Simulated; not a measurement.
# Second-order quadrupolar lines: ⁹¹Zr in ZrO₂

ZrO₂ in the orthorhombic space group Pnma. The field gradients at the nuclei come from a PBEsol calculation by the program. ⁹¹Zr has spin 5/2. Drawn is its central transition under fast spinning, to second order in the quadrupolar coupling, with 5.7 ppm of broadening; dotted lines mark the isotropic shift.

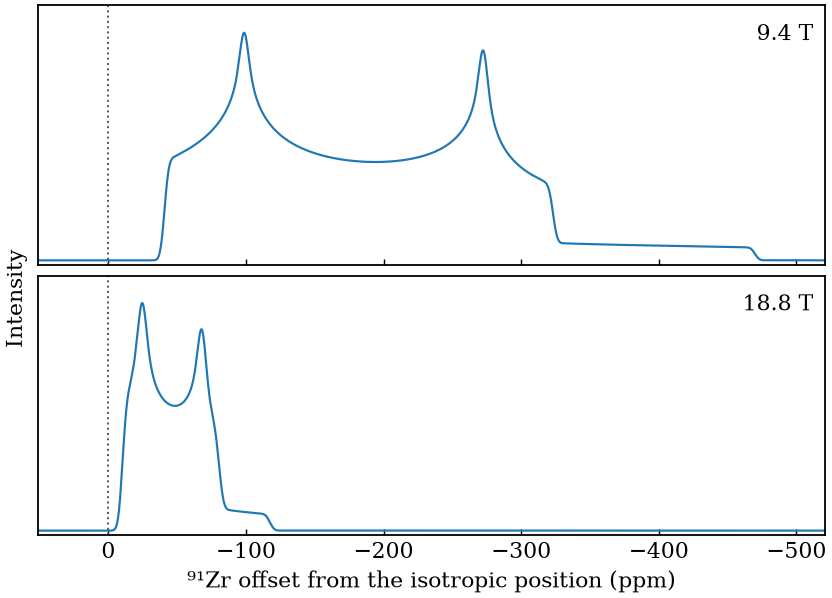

| site | neighbours | atoms in the computed cell | C_Q (MHz) | η |
| --- | --- | --- | --- | --- |
| Zr | seven O at 2.06 to 2.25 Å | 4 | 6.59 | 0.22 |

One site gives one such line: its steps and horns come from crystallites in all orientations, not from several sites. The second-order effect pulls the line to the right of its isotropic position, the centre of gravity of Zr by 189.4 ppm at 9.4 T and by 47.4 ppm at 18.8 T. In ppm it falls with the square of the field, so the line also narrows by the same factor, 4.0. ZrO₂ normally takes another structure (P2₁/c).

Measured cost: 2 s on 4 threads of Arm Neoverse V2, shared host (SCF and fields at the nuclei, PBEsol, ZrO2, 12 atoms, k-mesh 3×5×4, cutoff 420 eV).
